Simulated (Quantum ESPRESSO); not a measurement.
# Carriers in SrZrO3, part 6 of 7

Wanted: the gap, valleys, effective masses and constant-relaxation-time transport of SrZrO3.

Quantum ESPRESSO 7.5; DFT PBEsol, scalar-relativistic, plane waves, GBRV ultrasoft pseudopotentials.

So far, gap on the ground-state mesh (eV): step 2 (a first look on a coarse mesh) 3.23; step 3 (relaxation) 3.26. The relaxed cell has a = 5.740, c = 4.169 Å (conventional setting).

### 7. Effective masses

Central differences along 13 directions give the curvature at each extremum. Two step lengths are used, which the caption names.

bands.in

```
 &control
  verbosity = 'high'
    calculation='bands',
    prefix='x',
    outdir='./tmp',
    pseudo_dir='./pseudo',
 /
 &system
  nbnd = 56
    ibrav=0,
    nat=10,
    ntyp=3,
    ecutwfc=45.0,
    ecutrho=270.0,
    occupations='fixed',
 /
 &electrons
  diago_full_acc = .true.
  diago_thr_init = 1.0d-9
    conv_thr=1.0d-12,
    mixing_beta=0.7,
    electron_maxstep=100,
 /
ATOMIC_SPECIES
 Sr     87.6200  Sr.upf
 Zr     91.2240  Zr.upf
 O      15.9990  O.upf
CELL_PARAMETERS angstrom
     5.740226570    0.000000000    0.000000000
     0.000000000    5.740226570    0.000000000
     0.000000000    0.000000000    4.168854279
ATOMIC_POSITIONS crystal
 Sr     0.000000000   0.500000000   0.000000000
 Sr     0.500000000   0.000000000   0.000000000
 Zr     0.500000000   0.500000000   0.500000000
 Zr     0.000000000   0.000000000   0.500000000
 O      0.500000000   0.500000000   0.000000000
 O      0.000000000   0.000000000   0.000000000
 O      0.808613053   0.691386947   0.500000000
 O      0.191386947   0.308613053   0.500000000
 O      0.308613053   0.808613053   0.500000000
 O      0.691386947   0.191386947   0.500000000
K_POINTS crystal
 159
   0.000000000  0.000000000  0.000000000 1
   0.007308683  0.000000000  0.000000000 1
   0.000000000  0.007308683  0.000000000 1
   0.000000000  0.000000000  0.005307950 1
   0.005168020  0.005168020  0.000000000 1
   0.005168020 -0.005168020  0.000000000 1
   0.005168020  0.000000000  0.003753288 1
   0.005168020  0.000000000 -0.003753288 1
      [... 151 more points cut here ...]
```

The run is started by

```console
$ OMP_NUM_THREADS=1 mpirun -n 4 pw.x -nk 4 -in bands.in > bands.out
```

What it wrote:

```text
[banner, memory and clock lines left out]
Program PWSCF v.7.5

     Atomic positions and unit cell read from directory:
     ./tmp/x.save/

     Message from routine setup:
     using ibrav=0 with symmetry is DISCOURAGED, use correct ibrav instead

     G-vector sticks info

     bravais-lattice index     =            0
     lattice parameter (alat)  =      10.8475  a.u.
     unit-cell volume          =     926.9822 (a.u.)^3
     number of atoms/cell      =           10
     number of atomic types    =            3
     number of electrons       =        80.00
     number of Kohn-Sham states=           56
     kinetic-energy cutoff     =      45.0000  Ry
     charge density cutoff     =     270.0000  Ry
     Exchange-correlation= SLA  PW   PSX  PSC
                           (   1   4  10   8   0   0   0)

     celldm(1)=  10.847456  celldm(2)=   0.000000  celldm(3)=   0.000000
     celldm(4)=   0.000000  celldm(5)=   0.000000  celldm(6)=   0.000000

     crystal axes: (cart. coord. in units of alat)
               a(1) = (   1.000000   0.000000   0.000000 )
               a(2) = (   0.000000   1.000000   0.000000 )
               a(3) = (   0.000000   0.000000   0.726253 )

     reciprocal axes: (cart. coord. in units 2 pi/alat)
               b(1) = (  1.000000  0.000000  0.000000 )
               b(2) = (  0.000000  1.000000  0.000000 )
               b(3) = (  0.000000  0.000000  1.376931 )

     PseudoPot. # 1 for Sr read from file:
     ./pseudo/Sr.upf
     Pseudo is Ultrasoft + core correction, Zval = 10.0
     Using radial grid of  883 points,  6 beta functions with:
                l(1) =   0
                l(2) =   0
                l(3) =   1
                l(4) =   1
                l(5) =   2
                l(6) =   2
     Q(r) pseudized with  6 coefficients,  rinner =    1.400   1.400   1.400
                                                       1.400   1.400

     PseudoPot. # 2 for Zr read from file:
     ./pseudo/Zr.upf
     Pseudo is Ultrasoft + core correction, Zval = 12.0
     Using radial grid of  887 points,  6 beta functions with:
                l(1) =   0
                l(2) =   0
                l(3) =   1
                l(4) =   1
                l(5) =   2
                l(6) =   2
     Q(r) pseudized with  6 coefficients,  rinner =    1.200   1.200   1.200
                                                       1.200   1.200

     PseudoPot. # 3 for O  read from file:
     ./pseudo/O.upf
     Pseudo is Ultrasoft + core correction, Zval =  6.0
     Using radial grid of  737 points,  5 beta functions with:
                l(1) =   0
                l(2) =   0
                l(3) =   1
                l(4) =   1
                l(5) =   2
     Q(r) pseudized with  8 coefficients,  rinner =    0.900   0.900   0.900
                                                       0.900   0.900

     atomic species   valence    mass     pseudopotential
     Sr               10.00    87.62000     Sr( 1.00)
     Zr               12.00    91.22400     Zr( 1.00)
     O                 6.00    15.99900     O ( 1.00)

     16 Sym. Ops., with inversion, found ( 8 have fractional translation)

   Cartesian axes

     site n.     atom                  positions (alat units)
         1        Sr     tau(   1) = (   0.0000000   0.5000000   0.0000000  )
         2        Sr     tau(   2) = (   0.5000000   0.0000000   0.0000000  )
         3        Zr     tau(   3) = (   0.5000000   0.5000000   0.3631263  )
         4        Zr     tau(   4) = (   0.0000000   0.0000000   0.3631263  )
         5        O      tau(   5) = (   0.5000000   0.5000000   0.0000000  )
         6        O      tau(   6) = (   0.0000000   0.0000000   0.0000000  )
         7        O      tau(   7) = (   0.8086131   0.6913869   0.3631263  )
         8        O      tau(   8) = (   0.1913869   0.3086131   0.3631263  )
         9        O      tau(   9) = (   0.3086131   0.8086131   0.3631263  )
        10        O      tau(  10) = (   0.6913869   0.1913869   0.3631263  )

   Crystallographic axes

     site n.     atom                  positions (cryst. coord.)
         1        Sr     tau(   1) = (  0.0000000  0.5000000  0.0000000  )
         2        Sr     tau(   2) = (  0.5000000  0.0000000  0.0000000  )
         3        Zr     tau(   3) = (  0.5000000  0.5000000  0.5000000  )
         4        Zr     tau(   4) = (  0.0000000  0.0000000  0.5000000  )
         5        O      tau(   5) = (  0.5000000  0.5000000  0.0000000  )
         6        O      tau(   6) = (  0.0000000  0.0000000  0.0000000  )
         7        O      tau(   7) = (  0.8086131  0.6913869  0.5000000  )
         8        O      tau(   8) = (  0.1913869  0.3086131  0.5000000  )
         9        O      tau(   9) = (  0.3086131  0.8086131  0.5000000  )
        10        O      tau(  10) = (  0.6913869  0.1913869  0.5000000  )

     number of k points=   159
                       cart. coord. in units 2pi/alat
        k(    1) = (   0.0000000   0.0000000   0.0000000), wk =   0.0125786
        k(    2) = (   0.0073087   0.0000000   0.0000000), wk =   0.0125786
        k(    3) = (   0.0000000   0.0073087   0.0000000), wk =   0.0125786
        k(    4) = (   0.0000000   0.0000000   0.0073087), wk =   0.0125786
        k(    5) = (   0.0051680   0.0051680   0.0000000), wk =   0.0125786
        k(    6) = (   0.0051680  -0.0051680   0.0000000), wk =   0.0125786
        [...]

                       cryst. coord.
        k(    1) = (   0.0000000   0.0000000   0.0000000), wk =   0.0125786
        k(    2) = (   0.0073087   0.0000000   0.0000000), wk =   0.0125786
        k(    3) = (   0.0000000   0.0073087   0.0000000), wk =   0.0125786
        k(    4) = (   0.0000000   0.0000000   0.0053079), wk =   0.0125786
        k(    5) = (   0.0051680   0.0051680   0.0000000), wk =   0.0125786
        k(    6) = (   0.0051680  -0.0051680   0.0000000), wk =   0.0125786
        [...]

     Dense  grid:    69441 G-vectors     FFT dimensions: (  60,  60,  45)

     Smooth grid:    37805 G-vectors     FFT dimensions: (  48,  48,  36)

     Dynamical RAM for                 wfc:       4.04 MB

     Dynamical RAM for     wfc (w. buffer):       4.04 MB

     Dynamical RAM for           str. fact:       3.18 MB

     Dynamical RAM for           local pot:       0.00 MB

     Dynamical RAM for          nlocal pot:      10.81 MB

     Dynamical RAM for                qrad:       3.96 MB

     Dynamical RAM for          rho,v,vnew:       6.89 MB

     Dynamical RAM for           G-vectors:       4.26 MB

     Dynamical RAM for          h,s,v(r/c):       0.57 MB

     Dynamical RAM for          <psi|beta>:       0.13 MB

     Dynamical RAM for                 psi:       8.07 MB

     Dynamical RAM for                hpsi:       8.07 MB

     Dynamical RAM for                spsi:       8.07 MB

     Dynamical RAM for      wfcinit/wfcrot:       8.15 MB

     Dynamical RAM for           addusdens:      51.65 MB

     Check: negative core charge=   -0.000003

     The potential is recalculated from file :
     ./tmp/x.save/charge-density

     negative rho (up, down):  2.643E-01 0.000E+00
     Starting wfcs are   76 randomized atomic wfcs

     Band Structure Calculation
     Davidson diagonalization with overlap

     Computing kpt #:     1  of    40 on this pool

     Computing kpt #:     2  of    40 on this pool

     Computing kpt #:     3  of    40 on this pool

     Computing kpt #:     4  of    40 on this pool

     Computing kpt #:     5  of    40 on this pool

     Computing kpt #:     6  of    40 on this pool

     Computing kpt #:     7  of    40 on this pool

     Computing kpt #:     8  of    40 on this pool

     Computing kpt #:     9  of    40 on this pool

     Computing kpt #:    10  of    40 on this pool

     Computing kpt #:    11  of    40 on this pool

     Computing kpt #:    12  of    40 on this pool

     Computing kpt #:    13  of    40 on this pool

     Computing kpt #:    14  of    40 on this pool

     Computing kpt #:    15  of    40 on this pool

     Computing kpt #:    16  of    40 on this pool

[...]
Computing kpt #:    33  of    40 on this pool

     Computing kpt #:    34  of    40 on this pool

     Computing kpt #:    35  of    40 on this pool

     Computing kpt #:    36  of    40 on this pool

     Computing kpt #:    37  of    40 on this pool

     Computing kpt #:    38  of    40 on this pool

     Computing kpt #:    39  of    40 on this pool

     Computing kpt #:    40  of    40 on this pool

     ethr =  1.00E-09,  avg # of iterations = 31.0

     End of band structure calculation

          k = 0.0000 0.0000 0.0000 (  4789 PWs)   bands (ev):

   -37.4743 -37.4651 -23.2526 -23.2285 -15.9661 -15.9661 -15.7257 -15.7075
   -15.6823 -15.6823  -7.1362  -6.9146  -6.7721  -6.7119  -6.2845  -6.2845
    -5.3929  -5.3929  -5.2562  -5.2000  -4.5915  -4.5915   5.2367   5.5411
     5.8541   6.7827   6.7827   7.5383   7.5383   7.6251   7.9241   7.9241
     8.4514   8.4760   8.5175   8.5175   8.5794   8.9938   9.1186   9.1186
    12.5171  12.5171  13.1438  14.1248  14.3491  14.9687  14.9687  15.2818
    16.0354  16.3452  17.2407  17.6346  17.8787  18.1933  18.1933  18.2980

          k = 0.0073 0.0000 0.0000 (  4781 PWs)   bands (ev):

   -37.4743 -37.4651 -23.2526 -23.2285 -15.9661 -15.9661 -15.7257 -15.7075
   -15.6823 -15.6823  -7.1362  -6.9147  -6.7720  -6.7118  -6.2845  -6.2843
    -5.3929  -5.3929  -5.2562  -5.2000  -4.5916  -4.5916   5.2369   5.5414
     5.8544   6.7828   6.7828   7.5380   7.5382   7.6250   7.9240   7.9240
     8.4511   8.4761   8.5135   8.5174   8.5832   8.9937   9.1179   9.1182
    12.5175  12.5175  13.1444  14.1255  14.3495  14.9685  14.9685  15.2821
    16.0357  16.3454  17.2408  17.6345  17.8788  18.1927  18.1930  18.2980

          k = 0.0000 0.0073 0.0000 (  4781 PWs)   bands (ev):

   -37.4743 -37.4651 -23.2526 -23.2285 -15.9661 -15.9661 -15.7257 -15.7075
   -15.6823 -15.6823  -7.1362  -6.9147  -6.7720  -6.7118  -6.2845  -6.2843
[...]
k = 0.0000 0.0000 0.0073 (  4789 PWs)   bands (ev):

[...]
16.0357  16.3452  17.2417  17.6346  17.8784  18.1926  18.1926  18.2989

     [... levels at further points cut ...]
          k = 0.0158-0.0158-0.0158 (  4787 PWs)   bands (ev):

   -37.4743 -37.4651 -23.2525 -23.2286 -15.9661 -15.9654 -15.7261 -15.7079
   -15.6830 -15.6822  -7.1363  -6.9147  -6.7714  -6.7120  -6.2847  -6.2824
    -5.3926  -5.3921  -5.2548  -5.1995  -4.5932  -4.5926   5.2402   5.5441
     5.8568   6.7816   6.7819   7.5355   7.5387   7.6226   7.9237   7.9253
     8.4473   8.4717   8.4888   8.5148   8.6054   8.9885   9.1104   9.1165
    12.5214  12.5262  13.1496  14.1333  14.3541  14.9654  14.9701  15.2846
    16.0403  16.3473  17.2459  17.6338  17.8788  18.1848  18.1872  18.3013

     XML data file, pseudopotentials, collected wavefunctions
```

Wall time 2.4 min (4 MPI ranks of Arm Neoverse V1, shared host); peak memory 0.11 GiB; 9.7 min of CPU time.

Numbers from this step:

| Property | Result |
| --- | --- |
| gap | 3.259 eV |
| least direct gap at the extrema | 3.398 eV |

Principal masses from central differences at 0.008 and 0.03 1/Å; none where several bands meet, where no mass tensor could be fitted or where the gap at the point is too small for a parabola; 0.04 and 0.08 1/Å away from Γ, extrapolated to zero step, since the plane-wave count jumps with k. Band extrema:

```csv
band,point,k1,k2,k3,valleys in the zone,degeneracy,E - E_VBM (eV),direct gap there (eV),m1 (m_e),m2 (m_e),m3 (m_e),DOS mass of one valley (m_e),conductivity mass (m_e),non-parabolicity (1/eV)
conduction,Γ,0,0,0,1,2,3.259,3.398,-,-,-,-,-,-
valence,Z,0,0,-0.5,1,2,0,4.19,-,-,-,-,-,-
valence,Γ,0,0,0,1,2,-0.1397,3.398,-,-,-,-,-,-
```

Cartesian directions of the cell. Directional masses, by row:

```csv
band,point,branch from the edge,offset from the edge (eV),m along 100 (m_e),m along 010 (m_e),m along 001 (m_e),m along 110 (m_e),m along 101 (m_e),m along 011 (m_e),m along 111 (m_e)
conduction,Γ,1,0,0.708,0.708,0.356,2.11,0.473,0.473,0.799
conduction,Γ,2,0,0.599,0.599,0.356,0.384,0.447,0.447,0.374
valence,Z,1,0,3.18,3.18,0.771,5.34,1.24,1.24,1.79
valence,Z,2,0,1.22,1.22,0.771,1.06,0.944,0.944,0.94
valence,Γ,1,0,0.71,0.71,4.67,1.27,1.23,1.23,1.67
valence,Γ,2,0,0.355,0.355,4.67,0.29,0.652,0.652,0.425
```

Band alignment, in eV, zero at the valence-band maximum:

```csv
,energy (eV)
conduction Γ,3.26
conduction Γ,3.26
valence Z,0.00
valence Z,0.00
valence Γ,-0.14
valence Γ,-0.14
```

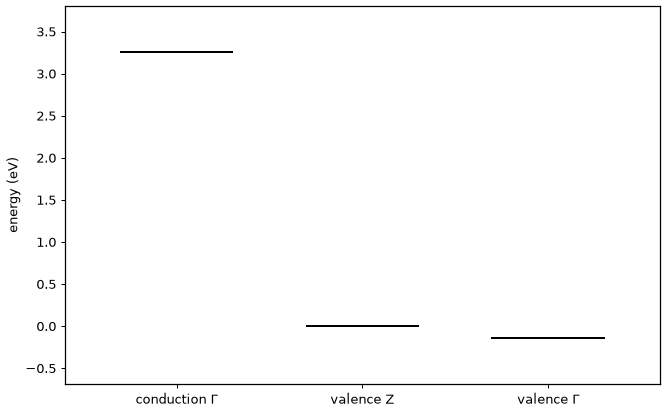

Band alignment.

The refined gap is 3.259 eV, within a few meV of the value on the ground-state mesh.

(Continued in part 7 of 7.)

[Launcher and loader lines and one remark on files are left out of these logs.]

[Logs are printed without paths, hosts, clocks, repeated set-up lines and the standing remarks that a program may print on its own settings, such as how far it seeks lower states.]

[Hosts, paths, dates, database ids (printed as entryN), source tags and the programs' standing remarks are cut or masked in the printed files.]
